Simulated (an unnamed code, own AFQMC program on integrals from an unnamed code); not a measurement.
# WB (quartet): AFQMC on the coupled-cluster ladder at distance W1–B2 = 1.962 Å, def2-SVP

How near does AFQMC come to the top of the ladder for WB (quartet)?

Computed with the unnamed code, Gaussian basis, and an in-house AFQMC program on its integrals; all values are calculated. Level: def2-SVP, frozen cores.

Plan: PBE (unrestricted); r2SCAN (unrestricted); PBE0 (unrestricted); B3LYP (unrestricted); wB97M-V (unrestricted); B2PLYP (unrestricted); CCSD(T) on UHF; CCSDT(Q) on UHF; Phaseless AFQMC, CISD trial on UHF; Phaseless AFQMC, single-determinant trial on UHF; Free-projection AFQMC, CISD trial on UHF.

1 further run of the same task is left out (it didn't finish).

## (1) The geometry

The geometry derives from a PBE0/def2-TZVP stationary point (not a proven minimum). One bond is set to the value named and the two fragments are kept rigid. No spin-orbit coupling is included. Elements past krypton take def2 core potentials.

2 atoms, charge 0, spin multiplicity 4.

Atoms are counted from 1 here; the program's logs count them from 0.

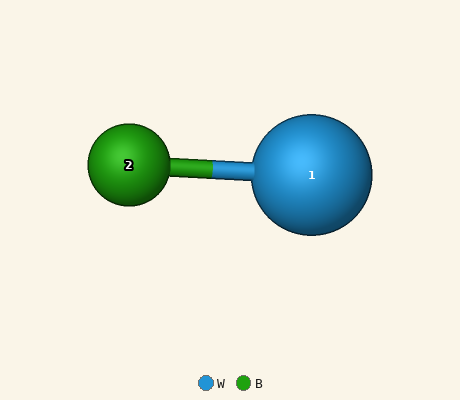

The structure; tungsten blue, boron green; atoms are numbered from 1 in the order of the file.

As a file:

```xyz
2
charge 0, multiplicity 4
W     0.0000    0.0000    0.0000
B     0.0000    0.0000    1.9622
```

## (2) PBE (unrestricted)

Contents of in.yaml:

```yaml
crystal:
  periodic: [false, false, false]
  atoms:
    - {symbol: W, position_ang: [0.000000, 0.000000, 0.000000]}
    - {symbol: B, position_ang: [0.000000, 0.000000, 1.962218]}
basis:
  gaussian: {orbitals: def2-SVP}
magnetization: {spin_polarized: true, initial_magnetization: 3}
hamiltonian: {xc: {name: PBE}}
output: {orbitals: {seedname: orbitals}}
```

Started as:

```console
$ dft run in.yaml --threads 1 --pin off --events-out ev --progress --plain --max-ram 1382MiB
```

What it wrote:

```text
Functional definition: PBE
  name "PBE"
  cite "Perdew, Burke & Ernzerhof, Phys. Rev. Lett. 77, 3865 (1996) doi:10.1103/PhysRevLett.77.3865"
  parent pbe
  parameter kappa = 0.804
  parameter beta = 0.06672455060314922
  exchange = pbe_x(kappa = kappa, mu = beta*pi^2/3)
  correlation = pbe_c(beta = beta)
461 factors; their error is unknown
mean field evaluation 1: about -2488.9736 eV, gradient 2.9e1 eV
mean field evaluation 2: about -2428.9127 eV, gradient 8.3e1 eV
mean field evaluation 4: about -2493.9106 eV, gradient 3.2e0 eV
mean field evaluation 8: about -2494.0048 eV, gradient 4.4e-2 eV
mean field evaluation 16: about -2493.9768 eV, gradient 9.6e-5 eV
mean field evaluation 32: about -2494.0025 eV, gradient 9.8e-4 eV
mean field evaluation 64: about -2493.9765 eV, gradient 1.5e-1 eV
mean field evaluation 96: about -2493.5930 eV, gradient 7.2e-1 eV
mean field evaluation 128: about -2493.8184 eV, gradient 7.0e-2 eV
mean field evaluation 160: about -2492.5113 eV, gradient 1.1e1 eV
mean field evaluation 192: about -2493.5748 eV, gradient 4.6e0 eV
mean field evaluation 224: about -2494.0388 eV, gradient 1.6e-1 eV
mean field evaluation 256: about -2493.9968 eV, gradient 1.2e-1 eV
mean field evaluation 288: about -2491.5787 eV, gradient 1.5e1 eV
mean field evaluation 320: about -2492.7672 eV, gradient 6.6e0 eV
mean field evaluation 352: about -2492.2475 eV, gradient 2.7e0 eV
mean field evaluation 384: about -2493.9532 eV, gradient 7.8e-1 eV
mean field -2494.03246523 eV, -91.6540025811 hartree, gradient 1.8e-6 eV, S^2 4.846424; 29 other end points of the search recorded, 0 dependent functions left out
reference -2494.03249652 eV, -91.6540037311 hartree; 11, 8 occupied and 35, 38 virtual orbitals, 461 factors
Total energy: -2494.03249652 eV, -91.6540037311 hartree
```

Wall time 26 s (1 thread of Intel Xeon Platinum 8488C (Sapphire Rapids), shared host).

From the report: ⟨S²⟩ of the determinant 4.846 (pure quartet: 3.75). The determinant is far from a pure spin state, so its energy mixes those of several spin states (harmless only where they are near-degenerate, as at dissociation).

## (3) r2SCAN (unrestricted)

Changes to in.yaml since step 2:

```diff
@@ -8,3 +8,2 @@
 magnetization: {spin_polarized: true, initial_magnetization: 3}
-hamiltonian: {xc: {name: PBE}}
-output: {orbitals: {seedname: orbitals}}
+hamiltonian: {xc: {name: r2SCAN}}
```

Launched as before.

What it wrote, cut to the lines that bear on the results:

```text
Functional definition: r2SCAN
  name "r2SCAN"
  cite "Furness, Kaplan, Ning, Perdew & Sun, J. Phys. Chem. Lett. 11, 8208 (2020) doi:10.1021/acs.jpclett.0c02405"
  cite "Furness, Kaplan, Ning, Perdew & Sun, J. Phys. Chem. Lett. 11, 9248 (2020) doi:10.1021/acs.jpclett.0c03077"
  parent r2scan
[...]
461 factors; their error is unknown
[...]
mean field -2494.72145465 eV, -91.6793224753 hartree, gradient 1.6e-6 eV, S^2 4.965319; 26 other end points of the search recorded, 0 dependent functions left out
reference -2494.72147232 eV, -91.6793231249 hartree; 11, 8 occupied and 35, 38 virtual orbitals, 461 factors
Total energy: -2494.72147232 eV, -91.6793231249 hartree
```

It took 41 s on 1 thread of Intel Xeon Platinum 8488C (Sapphire Rapids), shared host.

From the report: ⟨S²⟩ of the determinant 4.965 (pure quartet: 3.75). The determinant is far from a pure spin state, so its energy mixes those of several spin states (harmless only where they are near-degenerate, as at dissociation).

## (4) PBE0 (unrestricted)

Changes to in.yaml since step 3:

```diff
@@ -8,2 +8,3 @@
 magnetization: {spin_polarized: true, initial_magnetization: 3}
-hamiltonian: {xc: {name: r2SCAN}}
+hamiltonian: {xc: {name: PBE0}}
+output: {orbitals: {seedname: orbitals}}
```

The command is unchanged.

What it wrote, cut to the lines that bear on the results:

```text
Functional definition: PBE0
  name "PBE0"
  cite "Adamo & Barone, J. Chem. Phys. 110, 6158 (1999) doi:10.1063/1.478522"
  cite "Perdew, Burke & Ernzerhof, Phys. Rev. Lett. 77, 3865 (1996) doi:10.1103/PhysRevLett.77.3865"
  parent pbe
[...]
461 factors; integrals over basis functions are off by at most 9.5e-4 eV
[...]
mean field -2492.73955303 eV, -91.6064889344 hartree, gradient 1.7e-6 eV, S^2 4.938722; 21 other end points of the search recorded, 0 dependent functions left out
reference -2492.73957674 eV, -91.6064898058 hartree; 11, 8 occupied and 35, 38 virtual orbitals, 461 factors
Total energy: -2492.73957674 eV, -91.6064898058 hartree
```

Run time: 12 s. Hardware: 1 thread of Intel Xeon Platinum 8488C (Sapphire Rapids), shared host.

From the report: ⟨S²⟩ of the determinant 4.939 (pure quartet: 3.75). The determinant is far from a pure spin state, so its energy mixes those of several spin states (harmless only where they are near-degenerate, as at dissociation).

## (5) B3LYP (unrestricted)

Changes to in.yaml since step 4:

```diff
@@ -8,3 +8,2 @@
 magnetization: {spin_polarized: true, initial_magnetization: 3}
-hamiltonian: {xc: {name: PBE0}}
-output: {orbitals: {seedname: orbitals}}
+hamiltonian: {xc: {name: B3LYP}}
```

Launched as before.

What it wrote, cut to the lines that bear on the results:

```text
Functional definition: B3LYP
  name "B3LYP"
  cite "Stephens, Devlin, Chabalowski & Frisch, J. Phys. Chem. 98, 11623 (1994) doi:10.1021/j100096a001"
  cite "Becke, Phys. Rev. A 38, 3098 (1988) doi:10.1103/PhysRevA.38.3098"
  cite "Lee, Yang & Parr, Phys. Rev. B 37, 785 (1988) doi:10.1103/PhysRevB.37.785"
  cite "Vosko, Wilk & Nusair, Can. J. Phys. 58, 1200 (1980) doi:10.1139/p80-159"
[...]
461 factors; integrals over basis functions are off by at most 9.5e-4 eV
[...]
mean field -2494.61932000 eV, -91.6755690963 hartree, gradient 9.8e-6 eV, S^2 3.980766; 11 other end points of the search recorded, 0 dependent functions left out
reference -2494.61949579 eV, -91.6755755565 hartree; 11, 8 occupied and 35, 38 virtual orbitals, 461 factors
Total energy: -2494.61949579 eV, -91.6755755565 hartree
```

Wall time 12 s (1 thread of Intel Xeon Platinum 8488C (Sapphire Rapids), shared host).

From the report: ⟨S²⟩ of the determinant 3.981 (pure quartet: 3.75).

## (6) wB97M-V (unrestricted)

Changes to in.yaml since step 5:

```diff
@@ -8,2 +8,3 @@
 magnetization: {spin_polarized: true, initial_magnetization: 3}
-hamiltonian: {xc: {name: B3LYP}}
+hamiltonian: {xc: {name: wB97M-V}}
+output: {orbitals: {seedname: orbitals}}
```

Same command.

What it wrote, cut to the lines that bear on the results:

```text
Functional definition: wB97M-V
  name "wB97M-V"
  cite "Mardirossian & Head-Gordon, J. Chem. Phys. 144, 214110 (2016) doi:10.1063/1.4952647"
  cite "Becke, J. Chem. Phys. 107, 8554 (1997) doi:10.1063/1.475007"
  cite "Vydrov & Van Voorhis, J. Chem. Phys. 133, 244103 (2010) doi:10.1063/1.3521275"
  # Of w^i u^j: cxij and so on, Table III.
[...]
  gx(w, u) = 1 - cx + cx01*u + cx10*w
  gss(w, u) = css00 + css04*u^4 + css10*w + css20*w^2 + css43*w^4*u^3
  gos(w, u) = cos00 + cos10*w + (cos20 + cos21*u)*w^2 + (cos60 + cos61*u)*w^6
[...]
      + integral(e_c_pw_mod_opposite_spin*gos(b97_w_opposite, b97_u_opposite)) + vv10(b, c)
461 factors; integrals over basis functions are off by at most 9.5e-4 eV
121 factors; integrals over basis functions are off by at most 8.1e-4 eV
[...]
mean field -2490.63225769 eV, -91.5290472589 hartree, gradient 2.9e-6 eV, S^2 4.934228; 23 other end points of the search recorded, 0 dependent functions left out
reference -2490.63229219 eV, -91.5290485269 hartree; 11, 8 occupied and 35, 38 virtual orbitals, 461 factors
Total energy: -2490.63229219 eV, -91.5290485269 hartree
```

It took 96 s on 1 thread of Intel Xeon Platinum 8488C (Sapphire Rapids), shared host; peak memory 0.27 GiB.

From the report: ⟨S²⟩ of the determinant 4.934 (pure quartet: 3.75). The determinant is far from a pure spin state, so its energy mixes those of several spin states (harmless only where they are near-degenerate, as at dissociation).

## (7) B2PLYP (unrestricted)

Changes to in.yaml since step 6:

```diff
@@ -8,3 +8,3 @@
 magnetization: {spin_polarized: true, initial_magnetization: 3}
-hamiltonian: {xc: {name: wB97M-V}}
-output: {orbitals: {seedname: orbitals}}
+hamiltonian: {xc: {name: B2PLYP}}
+correlation: {electrons: outside_noble_gas}
```

Launched as before.

What it wrote, cut to the lines that bear on the results:

```text
Functional definition: B2PLYP
  name "B2PLYP"
  cite "Grimme, J. Chem. Phys. 124, 034108 (2006) doi:10.1063/1.2148954"
  cite "Becke, Phys. Rev. A 38, 3098 (1988) doi:10.1103/PhysRevA.38.3098"
  cite "Lee, Yang & Parr, Phys. Rev. B 37, 785 (1988) doi:10.1103/PhysRevB.37.785"
[...]
461 factors; integrals over basis functions are off by at most 9.5e-4 eV
[...]
mean field -2485.75221214 eV, -91.3497088929 hartree, gradient 2.1e-6 eV, S^2 5.089773; 23 other end points of the search recorded, 0 dependent functions left out
5 core orbitals not correlated: weight in the atoms' cores, before any rotation towards them, 0.998 or more for the frozen orbitals, at most 0.001 for the correlated occupied ones
reference -2485.75232331 eV, -91.3497129781 hartree; 6, 3 occupied and 35, 38 virtual orbitals, 461 factors
second order -5.80029534 eV of doubles, -0.00000000 eV of singles
Total energy: -2487.31840305 eV, -91.4072653471 hartree
```

Run time: 28 s. Hardware: 1 thread of Intel Xeon Platinum 8488C (Sapphire Rapids), shared host.

From the report: ⟨S²⟩ of the determinant 5.090 (pure quartet: 3.75). The determinant is far from a pure spin state, so its energy mixes those of several spin states (harmless only where they are near-degenerate, as at dissociation).

## (8) CCSD(T) on UHF

Changes to in.yaml since step 7:

```diff
@@ -8,3 +8,2 @@
 magnetization: {spin_polarized: true, initial_magnetization: 3}
-hamiltonian: {xc: {name: B2PLYP}}
-correlation: {electrons: outside_noble_gas}
+correlation: {method: ccsd_t, electrons: outside_noble_gas, hamiltonian_folder: ham}
```

The command is unchanged.

What it wrote, cut to the lines that bear on the results:

```text
Functional definition: HF
  name "HF"
  cite "Fock, Z. Phys. 61, 126 (1930) doi:10.1007/BF01340294"
  parent pbe
[...]
461 factors; integrals over basis functions are off by at most 9.5e-4 eV
[...]
mean field -2472.52411613 eV, -90.8635853307 hartree, gradient 2.5e-6 eV, S^2 5.405835; 45 other end points of the search recorded, 0 dependent functions left out
determinant -2472.52411613 eV, -90.8635853307 hartree, with singles and doubles -2477.03671810 eV, -91.0294203944 hartree
determinant -2472.02598796 eV, -90.8452794580 hartree, with singles and doubles -2476.35377620 eV, -91.0043227423 hartree
determinant -2471.67901600 eV, -90.8325284738 hartree, with singles and doubles -2476.84849886 eV, -91.0225034650 hartree
determinant -2471.67347172 eV, -90.8323247254 hartree, with singles and doubles -2476.87673236 eV, -91.0235410268 hartree
[...]
determinant -2471.32180817 eV, -90.8194013282 hartree, with singles and doubles -2476.85128862 eV, -91.0226059868 hartree
determinant -2471.07648176 eV, -90.8103857489 hartree, with singles and doubles -2476.55820075 eV, -91.0118352060 hartree
determinant -2471.07068726 eV, -90.8101728050 hartree, with singles and doubles -2476.54877026 eV, -91.0114886421 hartree
5 core orbitals not correlated: weight in the atoms' cores, before any rotation towards them, 0.997 or more for the frozen orbitals, at most 0.001 for the correlated occupied ones
reference -2472.52411613 eV, -90.8635853307 hartree; 6, 3 occupied and 35, 38 virtual orbitals, 461 factors
second order -3.61593467 eV of doubles, -0.00000000 eV of singles
cycle   1  -4.54302228 eV  change    2.0e-6 eV  update   4.8e-6
perturbative correction -0.25754943 eV, -0.0094647670 hartree
WARN: the results are in doubt because among natural orbitals full CI differs from the method by +0.099 eV
Total energy: -2477.32468783 eV, -91.0400030869 hartree
In doubt: among natural orbitals full CI differs from the method by +0.099 eV
```

It took 29 s on 1 thread of Intel Xeon Platinum 8488C (Sapphire Rapids), shared host.

From the report: ⟨S²⟩ of the determinant 5.406 (pure quartet: 3.75); correlation -4.8006 eV; T1 0.086; largest double amplitude 0.10. The determinant is far from a pure spin state, so its energy mixes those of several spin states (harmless only where they are near-degenerate, as at dissociation). Mind the lines of doubt at the end of the log.

This run also writes the integrals to the folder ham.

(Continued in part 2 of 2.)
